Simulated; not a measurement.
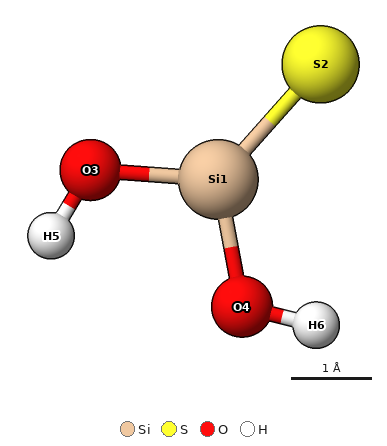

Figure 1. The starting structure (ball-and-stick view, seen on its broad side; atoms are numbered from 1 in the order of the input). Bond lengths as drawn: H–O 0.96 Å, O–Si 1.61 to 1.63 Å and S–Si 1.93 Å.

# Geometry relaxation, with input and output: SiH2SO2

SiH2SO2, computed with RKS PBE0-D4/def2-TZVP.

Figures and captions count atoms from 1; the log counts them from 0 in places.

**The program's output**
```
Functional definition: PBE0
  name "PBE0"
  cite "Adamo & Barone, J. Chem. Phys. 110, 6158 (1999) doi:10.1063/1.478522"
  cite "Perdew, Burke & Ernzerhof, Phys. Rev. Lett. 77, 3865 (1996) doi:10.1103/PhysRevLett.77.3865"
  parent pbe
  parameter a = 0.25
  parameter kappa = 0.804
  parameter beta = 0.06672455060314922
  exchange = (1 - a)*pbe_x(kappa = kappa, mu = beta*pi^2/3) + a*exact_x
  correlation = pbe_c(beta = beta)
929 factors; their error is unknown
mean field evaluation 1: about -22826.3398 eV, gradient 6.9e1 eV
mean field evaluation 2: about -22816.3786 eV, gradient 1.0e2 eV
mean field evaluation 4: about -22833.8575 eV, gradient 3.9e0 eV
mean field evaluation 8: about -22833.9569 eV, gradient 2.7e-1 eV
mean field evaluation 16: about -22833.9570 eV, gradient 4.4e-5 eV
mean field -22833.95695737 eV, -839.1324407712 hartree, gradient 4.4e-5 eV, S^2 0.000000; 0 other end points of the search recorded, 0 dependent functions left out
the calculation of the forces begins
reference -22833.95698106 eV, -839.1324416421 hartree; 24, 24 occupied and 124, 124 virtual orbitals, 929 factors
relax step   1: F+E_penalty+E_count = -22834.07672072 eV  Δ(F+E_penalty+E_count) = +0.000e0 eV  max|allowed force component| = 1.086e-1 eV/Å  Δτ_max = 0.0000 Å  (27 SCF iters, accepted)
these checks for a lower state are left out or cut short: starts, cluster_reference, orbital_swaps, neighbouring_geometries, increment
929 factors; their error is unknown
mean field -22833.95666263 eV, -839.1324299398 hartree, gradient 1.1e-5 eV, S^2 0.000000; 0 other end points of the search recorded, 0 dependent functions left out
the calculation of the forces begins
reference -22833.95668632 eV, -839.1324308107 hartree; 24, 24 occupied and 124, 124 virtual orbitals, 929 factors
relax step   2: F+E_penalty+E_count = -22834.07642388 eV  Δ(F+E_penalty+E_count) = +2.968e-4 eV  max|allowed force component| = 9.749e-2 eV/Å  Δτ_max = 0.0257 Å  (31 SCF iters, rejected (line search))
these checks for a lower state are left out or cut short: starts, cluster_reference, orbital_swaps, neighbouring_geometries, increment
929 factors; their error is unknown
mean field -22833.95783710 eV, -839.1324731007 hartree, gradient 1.1e-5 eV, S^2 0.000000; 0 other end points of the search recorded, 0 dependent functions left out
the calculation of the forces begins
reference -22833.95786079 eV, -839.1324739714 hartree; 24, 24 occupied and 124, 124 virtual orbitals, 929 factors
relax step   3: F+E_penalty+E_count = -22834.07759403 eV  Δ(F+E_penalty+E_count) = -8.733e-4 eV  max|allowed force component| = 9.959e-3 eV/Å  Δτ_max = 0.0129 Å  (31 SCF iters, accepted)
these checks for a lower state are left out or cut short: starts, cluster_reference, orbital_swaps, neighbouring_geometries, increment
929 factors; their error is unknown
mean field evaluation 32: about -22833.8959 eV, gradient 1.1e-4 eV
mean field -22833.95786023 eV, -839.1324739511 hartree, gradient 1.1e-5 eV, S^2 0.000000; 0 other end points of the search recorded, 0 dependent functions left out
the calculation of the forces begins
reference -22833.95788393 eV, -839.1324748217 hartree; 24, 24 occupied and 124, 124 virtual orbitals, 929 factors
relax step   4: F+E_penalty+E_count = -22834.07761851 eV  Δ(F+E_penalty+E_count) = -2.448e-5 eV  max|allowed force component| = 5.740e-3 eV/Å  Δτ_max = 0.0016 Å  (33 SCF iters, accepted)
these checks for a lower state are left out or cut short: starts, cluster_reference, orbital_swaps, neighbouring_geometries, increment
929 factors; their error is unknown
mean field -22833.95789075 eV, -839.1324750726 hartree, gradient 1.1e-5 eV, S^2 0.000000; 0 other end points of the search recorded, 0 dependent functions left out
the calculation of the forces begins
reference -22833.95791444 eV, -839.1324759432 hartree; 24, 24 occupied and 124, 124 virtual orbitals, 929 factors
relax step   5: F+E_penalty+E_count = -22834.07764927 eV  Δ(F+E_penalty+E_count) = -3.076e-5 eV  max|allowed force component| = 6.762e-4 eV/Å  Δτ_max = 0.0039 Å  (32 SCF iters, accepted)
929 factors; their error is unknown
mean field evaluation 64: about -22833.9579 eV, gradient 3.7e-3 eV
```

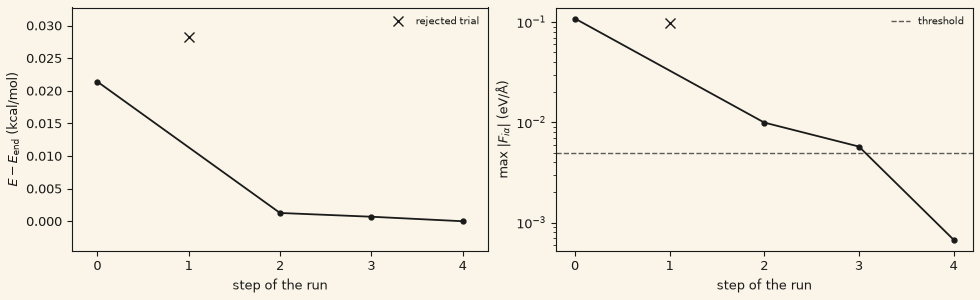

Figure 2. Progress of the relaxation, step by step (the first geometry is step 0 here and step 1 in the log). Over 4 geometry steps the energy falls by 0.02 kcal/mol. Largest force component: 0.11 eV/Å at the start, 0.00068 eV/Å at the end. The line search rejected the trial step at point 1 (counted from 0) and went back. O3 moves most after the best rigid fit: 0.011 Å. Largest moves by element: O 0.011 Å, Si 0.010 Å, H 0.007 Å, S 0.002 Å. (Atoms are counted from 1 in the order of the input.)

```
mean field -22833.95789075 eV, -839.1324750726 hartree, gradient 1.1e-5 eV, S^2 0.000000; 1 other end points of the search recorded, 0 dependent functions left out
the calculation of the forces begins
reference -22833.95791444 eV, -839.1324759432 hartree; 24, 24 occupied and 124, 124 virtual orbitals, 929 factors
Total energy: -22834.07767296 eV, -839.1368769875 hartree
Atom 0 at    -1.380521     0.399901     0.737040 Å, force     0.000105    -0.000271    -0.000078 eV/Å
Atom 1 at    -2.683534     0.972006    -0.566750 Å, force    -0.000384     0.000274    -0.000254 eV/Å
Atom 2 at    -0.315008     1.321271     1.525204 Å, force     0.000121     0.000676    -0.000240 eV/Å
Atom 3 at    -1.112941    -1.107745     1.282828 Å, force     0.000329    -0.000314    -0.000159 eV/Å
Atom 4 at     0.266935     0.872810     2.145262 Å, force     0.000048    -0.000253     0.000509 eV/Å
Atom 5 at    -1.679175    -1.784178     0.900690 Å, force    -0.000219    -0.000113     0.000222 eV/Å
Dipole moment:     0.373044    -0.527344     0.445530 e Å
```

**Trajectory as extended XYZ (Å, eV, eV/Å), 5 frames, from step=1 to step=5**
```
6
Properties=species:S:1:pos:R:3:forces:R:3 step=1 energy=-22834.07672
Si   -1.3726    0.3979    0.7315   -0.1086   0.0177   0.0382
S    -2.6838    0.9701   -0.5655    0.0380  -0.0102  -0.0046
O    -0.3220    1.3242    1.5333    0.0385  -0.0174  -0.0293
O    -1.1148   -1.1089    1.2846    0.0302   0.0106  -0.0184
H     0.2714    0.8733    2.1405   -0.0001   0.0048   0.0165
H    -1.6825   -1.7826    0.8999    0.0020  -0.0055  -0.0024
6
Properties=species:S:1:pos:R:3:forces:R:3 step=2 energy=-22834.07642 accepted=F
Si   -1.3905    0.4019    0.7495    0.0756  -0.0181  -0.0975
S    -2.6778    0.9693   -0.5722   -0.0257   0.0056   0.0376
O    -0.3180    1.3230    1.5289   -0.0219  -0.0093   0.0232
O    -1.1113   -1.1090    1.2812   -0.0286   0.0210   0.0306
H     0.2734    0.8719    2.1381   -0.0036   0.0047   0.0072
H    -1.6802   -1.7831    0.8988    0.0042  -0.0039  -0.0012
6
Properties=species:S:1:pos:R:3:forces:R:3 step=3 energy=-22834.07759
Si   -1.3825    0.4002    0.7393    0.0100   0.0043  -0.0075
S    -2.6827    0.9717   -0.5677   -0.0017  -0.0002   0.0034
O    -0.3153    1.3215    1.5256   -0.0031  -0.0058   0.0041
O    -1.1162   -1.1071    1.2866    0.0028  -0.0021  -0.0049
H     0.2689    0.8722    2.1431   -0.0041   0.0032  -0.0011
H    -1.6764   -1.7846    0.8975   -0.0039   0.0007   0.0062
6
Properties=species:S:1:pos:R:3:forces:R:3 step=4 energy=-22834.07762
Si   -1.3813    0.4000    0.7383   -0.0021   0.0045  -0.0022
S    -2.6828    0.9716   -0.5674    0.0015  -0.0008   0.0018
O    -0.3160    1.3218    1.5264    0.0012  -0.0057  -0.0002
O    -1.1155   -1.1074    1.2858    0.0047  -0.0004  -0.0053
H     0.2689    0.8723    2.1430   -0.0028   0.0026   0.0015
H    -1.6775   -1.7843    0.8982   -0.0026  -0.0002   0.0044
6
Properties=species:S:1:pos:R:3:forces:R:3 step=5 energy=-22834.07765
Si   -1.3805    0.3999    0.7370    0.0001  -0.0003  -0.0001
S    -2.6835    0.9720   -0.5667   -0.0004   0.0003  -0.0003
O    -0.3150    1.3213    1.5252    0.0001   0.0007  -0.0002
O    -1.1129   -1.1077    1.2828    0.0003  -0.0003  -0.0002
H     0.2669    0.8728    2.1453    0.0000  -0.0003   0.0005
H    -1.6792   -1.7842    0.9007   -0.0002  -0.0001   0.0002
```

The run was set up as follows.

**Input**
```yaml
crystal:
  periodic: [false, false, false]
  atoms:
    - {symbol: Si, position_ang: [-1.372569, 0.397946, 0.731477]}
    - {symbol: S, position_ang: [-2.683805, 0.970139, -0.565453]}
    - {symbol: O, position_ang: [-0.321982, 1.324221, 1.533279]}
    - {symbol: O, position_ang: [-1.114754, -1.108909, 1.284573]}
    - {symbol: H, position_ang: [0.271393, 0.873266, 2.140485]}
    - {symbol: H, position_ang: [-1.682527, -1.782599, 0.899912]}
basis:
  gaussian: {orbitals: def2-TZVP}
hamiltonian: {xc: pbe0, dispersion: d4}
relax: {f_tol: 0.005, max_steps: 200}
```

Launch command:
```bash
dft run in.yaml --threads 8 --pin off --events-out ev --progress --plain --max-ram 19148MiB
```

**Key numbers**

| quantity | value |
| --- | --- |
| outcome | converged |
| total energy | −22834.0777 eV |
| mean-field energy | −22833.9579 eV |
| dispersion energy | −0.1198 eV |
| SCF solution under orbital rotations | stable |
| largest force (length of the vector) at the end | 0.001 eV/Å |
| dipole moment | 3.77 D |
| hardware | 8 threads of Intel Xeon, 31 GiB of memory available, shared host |
| wall time | 6.5 s (CPU time 37 s) |
| peak memory | 0.54 GiB |
